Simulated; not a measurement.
In doubt: masses and optical values from hybrid runs of this build are listed as unsure (in some of the runs), which bears on the screening that GW takes from such a start.

SnSe (Pnma), computed twice by G0W0.

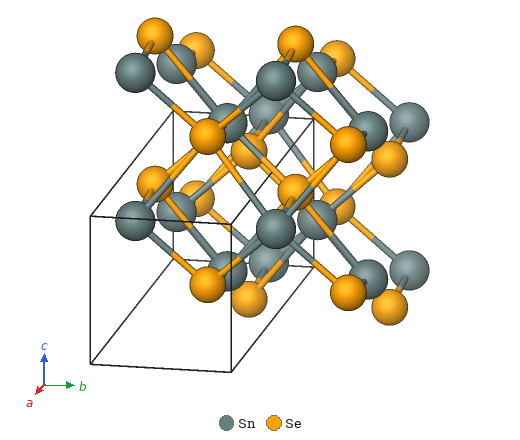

The structure (tin teal, selenium orange). 1×2×2 cells are drawn.

It takes space group Pnma (No. 62, orthorhombic). The conventional cell has a = 11.502 Å, b = 4.154 Å, c = 4.444 Å, α = 90.00°, β = 90.00°, γ = 90.00°. Nearest to Sn lie 5 Se at 2.77 to 3.32 Å. Nearest to Se lie 5 Sn at 2.77 to 3.32 Å. Farther neighbours and most contacts between anions are not listed.

```
Sn Se
1.0
    11.50220    0.00000    0.00000
     0.00000    4.15400    0.00000
     0.00000    0.00000    4.44450
Sn Se
4 4
Cartesian
  7.1094 3.1155 1.7668
  10.1439 1.0385 3.9891
  4.3928 1.0385 2.6777
  1.3583 3.1155 0.4554
  1.6489 1.0385 2.3254
  7.4000 1.0385 4.3414
  4.1022 3.1155 0.1031
  9.8533 3.1155 2.1191
```

Geometry: measured lattice cell, ions relaxed with PBE; the structure entry is the Materials Project's. The runs that relaxed it are not among those shown. PAW set soft_2, made with PBE.

The first (start HSE06, 2×4×4 mesh, 453 empty bands, screening to 96 eV; 1 × NVIDIA H100 80GB HBM3 (shared by 6 runs) with 3 threads of AMD EPYC 7R13 (Zen 3), shared host) gave, on its mesh: starting gap 1.19 eV, G0W0 gap 1.23 eV, RPA ε∞ (mean) 14.08, 2 min.

The second gave: starting gap 0.85 eV, G0W0 gap 1.06 eV, RPA ε∞ (mean) 19.15, 2.1 min.

**Question.** What was changed in the input? Choose among start, files, mesh, bands and cutoff, frequency model or another key.

Changed: start from HSE06 to PBE and files from default PAW to hard PAW. A jump of this size in the start, with ε∞ moving the other way, marks another functional. Other changes could give like numbers; this is the one that was made.

Limits: not at the basis limit; no spin-orbit coupling; coarse k mesh.

[Paths, hosts, dates, memory and timing lines, banners, echoed tables and standing remarks are left out of the program output.]

[Logs are printed without paths, hosts, clocks, repeated set-up lines and the standing remarks that a program may print on its own settings, such as how far it seeks lower states.]

[Runs of the session that timed out or met a known fault of the program may be left out.]

[Cells called generated may have been cut or substituted from an entry of the Crystallography Open Database or the Materials Project.]

[Hosts, paths, dates, database ids (printed as entryN), source tags and the programs' standing remarks are cut or masked in the printed files.]
